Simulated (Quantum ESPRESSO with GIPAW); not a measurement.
# NMR shieldings of CSO by Wu-Cohen, PBE and revPBE

CSO, trigonal, space group R3m (No. 160). GIPAW with Wu-Cohen, PBE and revPBE, as programmed for Quantum ESPRESSO, gave the shielding tensors, after the atoms had been relaxed in the given cell. Atoms, cutoff and mesh are the same in all of them. The shieldings leave out the macroscopic shape term, which is the same for all sites.

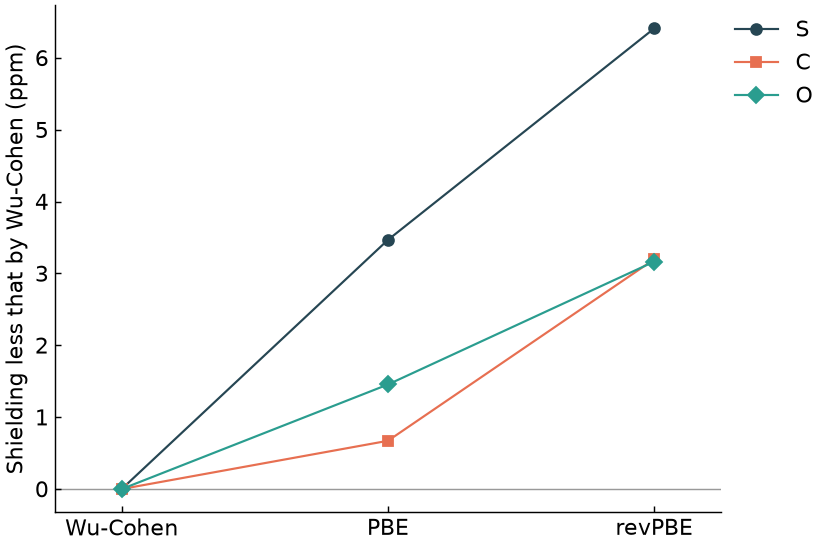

```
site                         neighbours  Wu-Cohen (ppm)  PBE (ppm)  revPBE (ppm)
   S                    one C at 1.57 Å           717.9      721.3         724.3
   C  one O and one S at 1.17 to 1.57 Å             8.9        9.6          12.1
   O                    one C at 1.17 Å            50.2       51.6          53.3
```

S answers most to the functional: its shielding spans 6.4 ppm, that of O only 3.2 ppm. Shieldings of different functionals shouldn't be mixed: a shift needs its reference from the same one. The structure is taken as given: this run doesn't tell whether it is the form that the compound takes at room conditions.

Values given without a source come from calculations.

Measured cost of this study's runs, whether or not they are used above (CSO, 3 atoms, k-mesh 4×4×4, cutoff 55 Ry), all on 2 MPI ranks of Arm Neoverse V2, shared host:

| program | run | level | wall time |
| --- | --- | --- | --- |
| Quantum ESPRESSO's pw.x | SCF | PBE | 29 s |
| Quantum ESPRESSO's gipaw.x | NMR shieldings | PBE | 68 s |
| Quantum ESPRESSO's pw.x | SCF | Wu-Cohen | 36 s |
| Quantum ESPRESSO's gipaw.x | NMR shieldings | Wu-Cohen | 69 s |
| Quantum ESPRESSO's pw.x | SCF | revPBE | 37 s |
| Quantum ESPRESSO's gipaw.x | NMR shieldings | revPBE | 68 s |

Each time is that of one step. Some steps read the files of earlier runs, which need not all be listed here.

[This study's Quantum ESPRESSO runs used a patched development version (8.0dev).]
